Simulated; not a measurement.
# EuS (Fm-3m): the cell at rest

Wanted: the relaxed cell of EuS (Fm-3m).

Calculated with an electronic-structure code; DFT PBEsol+U, scalar-relativistic, plane waves, PAW.

The database entry behind the starting cell differs from later determinations by our own check (0.1 to 0.3 % short, probably kX units), so it need not match the best structure at ambient conditions.

**1. The structure**

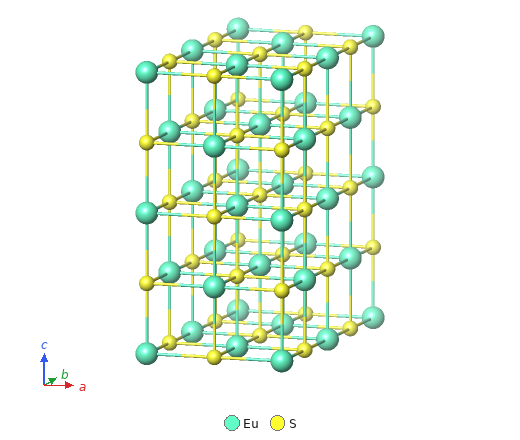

Start, viewed slightly off an axis; europium green, sulfur yellow. 1×2×2 cells are drawn. This picture shows the conventional cell, with its axes. Some periodic images of atoms are drawn too.

**2. A magnetic order at the starting cell, 2 atoms**

Phonons depend on the magnetic state, so simple orders are compared first, at the starting cell. This run starts ferromagnetic.

File input.yaml:

```yaml
crystal:
  lattice:
    - [0.0, 2.9785, 2.9785]
    - [2.9785, 0.0, 2.9785]
    - [2.9785, 2.9785, 0.0]
  atoms:
    - { symbol: Eu, position: [0.0, 0.0, 0.0], spin: 7.0 }
    - { symbol: S, position: [0.5, 0.5, 0.5] }
kpoints:
  mp_grid: { grid: [8, 8, 8] }
hamiltonian:
  xc: pbesol
  hubbard: { sites: [{ species: Eu, l: f, u_eff: 6.0 }] }
scf:
  occupations: { method: gaussian, width: 0.05 }
  max_iter: 100
output:
  forces: true
  stress: true
  eigenvalues: true
  populations: true
magnetization:
  spin_polarized: true
```

Started as:

```bash
dft run input.yaml --threads 4 --pin off --max-ram 14336MiB --backend cpu --events-out ev --progress --plain --runs-dir out
```

Numbers of over 12 decimals in the logs are rounded to 6 here.

What it wrote:

```text
Eu: projections on atomic orbitals take those of the free atom [Kr 4d10] 4f7 5s2 5p6 5d0 6s2, of charge +0.00 (hamiltonian.pseudopotentials.projection_atoms); the dataset's partial waves leave at most 1.0e-3 of an orbital's norm unspanned inside its sphere
[...]
k-point 28 ↓: bands = [... 8 lower, 12.5672, 12.5672, 14.5800, 15.1958, 16.3895, 18.0799, 18.0799, 18.3220, ... 6 higher]
Occupation matrices written to <dir>
--- Löwdin populations: 2 sites ---
  site symbol       q [e]    m [muB]
     0     Eu     16.7089     7.0845
     1      S      6.2598    -0.0917
  spilling = 0.001362 (of n_electrons = 23.000000)
[key lines of the parts left out:]
SCF converged after 11 iterations (7 of them in the search for the orbital order of the open f shells)
Magnetization: 7.0000 μB (15.0000 up, 8.0000 down)
Free energy (F): -9553.428429 eV
Fermi energy:    9.137708 eV
P = ⅓ Tr σ = -2.1143 GPa (-21.143 kbar)
```

The job ended after 3.2 s (4 threads of Intel Xeon 6975P-C (Granite Rapids), shared host; peak memory 0.49 GiB; 7.9 s of CPU time).

This step gave:

```
magnetization          : 7 μB
absolute magnetization : 7.142 μB
site moments           : 6.860, -0.06729 μB
pressure               : -2.114 GPa
gap on the k-mesh      : 0.5750 eV
volume per atom        : 26.42 Å³
gap by spin            : 0.5750, 2.280 eV
direct gap on mesh     : 1.000 eV
```

At this level the gap is 0.57 eV on the k-mesh of the self-consistent run, which can miss the band edges. The cell carries a net spin moment of 7.00 μB and an absolute one of 7.14 μB.

**3. A magnetic order at the starting cell, 4 atoms**

Phonons depend on the magnetic state, so simple orders are compared first, at the starting cell. This run starts antiferromagnetic, q = (0.5, 0.5, 0.5).

System of this step: EuS (Fm-3m). The structure is cubic, space group Fm-3m (No. 225). The conventional cell has a = 5.957 Å, b = 5.957 Å, c = 5.957 Å, α = 90.00°, β = 90.00°, γ = 90.00°. Nearest to Eu lie 6 S at 2.98 Å. Nearest to S lie 6 Eu at 2.98 Å. Farther neighbours and most contacts between anions are not listed.

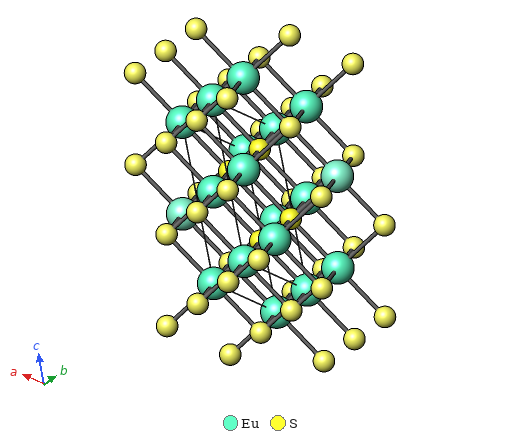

The cell of this step (europium green, sulfur yellow). 1×2×1 cells are drawn. Some periodic images of atoms are drawn too.

input.yaml, the sections that differ from step 2:

```yaml
crystal:
  lattice:
    - [2.9785, 0.0, -2.9785]
    - [2.9785, -2.9785, 0.0]
    - [-2.9785, -2.9785, -5.957]
  atoms:
    - { symbol: Eu, position: [0.0, 0.5, 0.5], spin: -7.0 }
    - { symbol: Eu, position: [0.0, 0.0, 0.0], spin: 7.0 }
    - { symbol: S, position: [0.5, 0.25, 0.75] }
    - { symbol: S, position: [0.5, 0.75, 0.25] }
kpoints:
  mp_grid: { grid: [9, 9, 9] }
# hamiltonian, scf, output, magnetization: as in step 2
```

What it wrote:

```text
[...]
Crystal: 4 atoms, lattice volume = 105.695 Å³
Basis set: ecut = 420 eV, 2093 PW (Γ), exchange–correlation on 60×60×100 points (8 copies of the dense FFT grid, shifted against one another)
Bands: 39, of which v1, the nominal top of the filled ones, is band 23 counted from 1 (22 counted from 0)
Symmetry: 12 space group operations
[...]
k-point 84 ↓: bands = [... 19 lower, 7.7942, 7.8377, 7.8594, 7.8621, 12.0467, 12.2266, 12.8525, 13.5007, ... 12 higher]
Occupation matrices written to <dir>
--- Löwdin populations: 4 sites ---
  site symbol       q [e]    m [muB]
     0     Eu     16.7069    -7.0548
     1     Eu     16.7069     7.0548
     2      S      6.2613    -0.0000
     3      S      6.2613    -0.0000
  spilling = 0.001380 (of n_electrons = 46.000000)
[key lines of the parts left out:]
SCF converged after 12 iterations (7 of them in the search for the orbital order of the open f shells)
Magnetization: 0.0000 μB (23.0000 up, 23.0000 down)
Free energy (F): -19106.847572 eV
Fermi energy:    9.120827 eV
P = ⅓ Tr σ = -2.0067 GPa (-20.067 kbar)
```

Wall time 14 s (4 threads); peak memory 1 GiB.

This step gave:

* absolute magnetization: 14.17 μB
* site moments: -6.861, 6.861, -2.95e-7, -2.95e-7 μB
* pressure: -2.007 GPa
* gap on the k-mesh: 1.209 eV
* gap by spin: 1.209, 1.209 eV
* direct gap on mesh: 1.516 eV

At this level the gap is 1.21 eV on the k-mesh of the self-consistent run, which can miss the band edges. The cell carries a net spin moment of 0.00 μB and an absolute one of 14.17 μB, so the moments cancel.

**4. A magnetic order at the starting cell, 4 atoms (run 2)**

Phonons depend on the magnetic state, so simple orders are compared first, at the starting cell. This run starts antiferromagnetic, q = (0.5, 0.5, 0).

input.yaml, the sections that differ from step 3:

```yaml
crystal:
  lattice:
    - [2.9785, -2.9785, 0.0]
    - [-2.9785, -2.9785, 0.0]
    - [0.0, 0.0, -5.957]
  atoms:
    - { symbol: Eu, position: [0.5, 0.5, 0.5], spin: -7.0 }
    - { symbol: Eu, position: [0.0, 0.0, 0.0], spin: 7.0 }
    - { symbol: S, position: [0.5, 0.5, 0.0] }
    - { symbol: S, position: [0.0, 0.0, 0.5] }
kpoints:
  mp_grid: { grid: [8, 8, 6] }
# hamiltonian, scf, output, magnetization: as in step 3
```

What it wrote:

```text
[...]
Crystal: 4 atoms, lattice volume = 105.695 Å³
Basis set: ecut = 420 eV, 2071 PW (Γ), exchange–correlation on 60×60×80 points (8 copies of the dense FFT grid, shifted against one another)
Bands: 39, of which v1, the nominal top of the filled ones, is band 23 counted from 1 (22 counted from 0)
Symmetry: 16 space group operations
[...]
k-point 59 ↓: bands = [... 19 lower, 7.8077, 7.8163, 7.8293, 7.9955, 12.0421, 12.0421, 12.6978, 12.6978, ... 12 higher]
Occupation matrices written to <dir>
--- Löwdin populations: 4 sites ---
  site symbol       q [e]    m [muB]
     0     Eu     16.7072    -7.0352
     1     Eu     16.7072     7.0352
     2      S      6.2613    -0.0318
     3      S      6.2613     0.0318
  spilling = 0.001370 (of n_electrons = 46.000000)
[key lines of the parts left out:]
SCF converged after 16 iterations (8 of them in the search for the orbital order of the open f shells)
Magnetization: 0.0000 μB (23.0000 up, 23.0000 down)
Free energy (F): -19106.841121 eV
Fermi energy:    9.139675 eV
P = ⅓ Tr σ = -2.0035 GPa (-20.035 kbar)
```

It took 13 s on 4 threads; peak memory 0.82 GiB.

The cell carries a net spin moment of 0.00 μB and an absolute one of 14.10 μB, so the moments cancel.

**5. The orders compared**

An antiferromagnetic start is carried into the relaxation if it ends more than 3 meV per atom below the ferromagnetic start.

Numbers from this step:

| Item | Value |
| --- | --- |
| start carried on | ferromagnetic |

Orders, by row:

| starting order | atoms | energy from the first start (meV/atom) | largest moment (μB) | gap on mesh (eV) | net moment of the cell (μB) | order kept |
| --- | --- | --- | --- | --- | --- | --- |
| ferromagnetic | 2 | 0 | 6.86 | 0.57 | 7 | yes |
| antiferromagnetic, q = (0.5, 0.5, 0.5) | 4 | 2.3 | 6.86 | 1.21 | 0 | yes |
| antiferromagnetic, q = (0.5, 0.5, 0) | 4 | 3.9 | 6.85 | 1.04 | 0 | yes |

The start carried on is the ferromagnetic one.

**6. Probe on a coarse mesh**

First a cheap look: the gap decides the mesh and the occupations, the pressure tells how far the cell has to move.

System of this step: EuS (Fm-3m). Symmetry: Fm-3m, No. 225, cubic system. The conventional cell has a = 5.957 Å, b = 5.957 Å, c = 5.957 Å, α = 90.00°, β = 90.00°, γ = 90.00°. Nearest to Eu lie 6 S at 2.98 Å. Nearest to S lie 6 Eu at 2.98 Å. Farther neighbours and most contacts between anions are not listed.

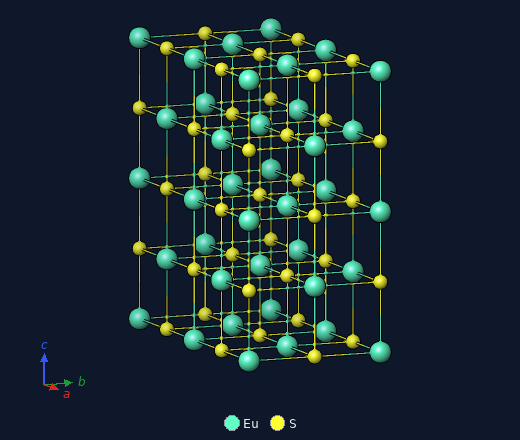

The cell of this step (europium green, sulfur yellow). 2×1×2 conventional cells are drawn. Some periodic images of atoms are drawn too.

input.yaml, the sections that differ from step 4:

```yaml
crystal:
  lattice:
    - [0.0, 2.9785, 2.9785]
    - [2.9785, 0.0, 2.9785]
    - [2.9785, 2.9785, 0.0]
  atoms:
    - { symbol: Eu, position: [0.0, 0.0, 0.0], spin: 7.0 }
    - { symbol: S, position: [0.5, 0.5, 0.5] }
kpoints:
  mp_grid: { grid: [6, 6, 6] }
scf:
  occupations: { method: gaussian, width: 0.1 }
  lower_state_search: "off"
# hamiltonian, output, magnetization: as in step 4
```

What it wrote:

```text
[...]
Crystal: 2 atoms, lattice volume = 52.847 Å³
Basis set: ecut = 420 eV, 1037 PW (Γ), exchange–correlation on 60×60×60 points (8 copies of the dense FFT grid, shifted against one another)
Bands: 19, of which v1, the nominal top of the filled ones, is band 12 counted from 1 (11 counted from 0)
Symmetry: 48 space group operations
[...]
k-point 15 ↓: bands = [... 8 lower, 11.2947, 14.0144, 14.4395, 15.3767, 16.3803, 16.5226, 17.9193, 18.1683, ... 3 higher]
Occupation matrices written to <dir>
--- Löwdin populations: 2 sites ---
  site symbol       q [e]    m [muB]
     0     Eu     16.7078     7.0833
     1      S      6.2608    -0.0904
  spilling = 0.001364 (of n_electrons = 23.000000)
[key lines of the parts left out:]
SCF converged after 11 iterations
Magnetization: 7.0000 μB (15.0000 up, 8.0000 down)
Free energy (F): -9553.427191 eV
Fermi energy:    9.139097 eV
P = ⅓ Tr σ = -2.0861 GPa (-20.861 kbar)
```

Wall time 0.85 s (4 threads); peak memory 0.43 GiB.

Numbers from this step:

```yaml
magnetization: 7.000 μB
absolute_magnetization: 7.140 μB
site_moments: 6.860, -0.06637 μB
pressure: -2.086 GPa
gap_on_the_k_mesh: 0.5746 eV
gap_by_spin: 0.5746, 2.277 eV
direct_gap_on_mesh: 0.9995 eV
```

The coarse mesh shows a gap of 0.57 eV and a pressure of -2.1 GPa.

[end of part 1 of 2]

[Logs are printed without paths, hosts, clocks, repeated set-up lines and the standing remarks that a program may print on its own settings, such as how far it seeks lower states.]

[Hosts, paths, dates, database ids (printed as entryN), source tags and the programs' standing remarks are cut or masked in the printed files.]
